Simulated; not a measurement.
## CH2AlClO: single-point calculation

System: CH2AlClO.
Method: RKS BLYP-D4/def2-TZVPP.

The geometry comes from this level: PBE0-D4/def2-TZVP.

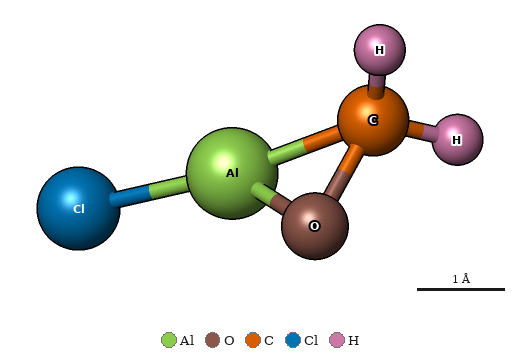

The structure as given in the input (ball-and-stick view, seen at a tilt). Sticks mark near contacts. Bond lengths as drawn: Al–C 1.87 Å, Al–Cl 2.07 Å, Al–O 1.69 Å, C–H 1.09 Å and C–O 1.50 Å.

**Key numbers**

| quantity | value |
| --- | --- |
| outcome | converged |
| total energy | −22238.7267 eV |
| mean-field energy | −22238.4838 eV |
| dispersion energy | −0.2429 eV |
| SCF solution under orbital rotations | stable |
| hardware | 4 threads of Intel Xeon @ 2.50GHz, 180 GiB of memory available, shared host |
| wall time | 2.2 s (CPU time 6.1 s) |
| peak memory | 0.5 GiB |

**Input file**
```yaml
crystal:
  periodic: [false, false, false]
  atoms:
    - {symbol: Al, position_ang: [-0.329211, -0.920233, 0.201326]}
    - {symbol: O, position_ang: [1.225353, -0.373131, -0.189199]}
    - {symbol: C, position_ang: [0.430197, -0.498181, -1.454879]}
    - {symbol: Cl, position_ang: [-1.454879, -1.460218, 1.846492]}
    - {symbol: H, position_ang: [0.842903, -1.242742, -2.135315]}
    - {symbol: H, position_ang: [0.289033, 0.459482, -1.955531]}
basis:
  gaussian: {orbitals: def2-TZVPP}
hamiltonian: {xc: {name: BLYP}, dispersion: d4}
```

Launched with:
```bash
dft run in.yaml --threads 4 --pin off --events-out ev --progress --plain --max-ram 9574MiB
```

**The program's output**
```
Functional definition: BLYP
  name "BLYP"
  cite "Becke, Phys. Rev. A 38, 3098 (1988) doi:10.1103/PhysRevA.38.3098"
  cite "Lee, Yang & Parr, Phys. Rev. B 37, 785 (1988) doi:10.1103/PhysRevB.37.785"
  parameter beta = 0.0042
  parameter a = 0.04918
  parameter b = 0.132
  parameter c = 0.2533
  parameter d = 0.349
  exchange = b88_x(beta = beta)
  correlation = lyp_c(a = a, b = b, c = c, d = d)
1012 factors; their error is unknown
mean field evaluation 1: about -22225.3123 eV, gradient 7.7e1 eV
mean field evaluation 2: about -22060.6830 eV, gradient 2.3e2 eV
mean field evaluation 4: about -22235.9191 eV, gradient 3.8e1 eV
mean field evaluation 8: about -22238.5025 eV, gradient 4.5e-1 eV
mean field evaluation 16: about -22238.4834 eV, gradient 1.1e-4 eV
mean field -22238.48344098 eV, -817.2491926707 hartree, gradient 3.7e-5 eV, S^2 0.000000; 0 other end points of the search recorded, 0 dependent functions left out
reference -22238.48377138 eV, -817.2492048126 hartree; 23, 23 occupied and 151, 151 virtual orbitals, 1012 factors
Total energy: -22238.72671880 eV, -817.2581329656 hartree
```
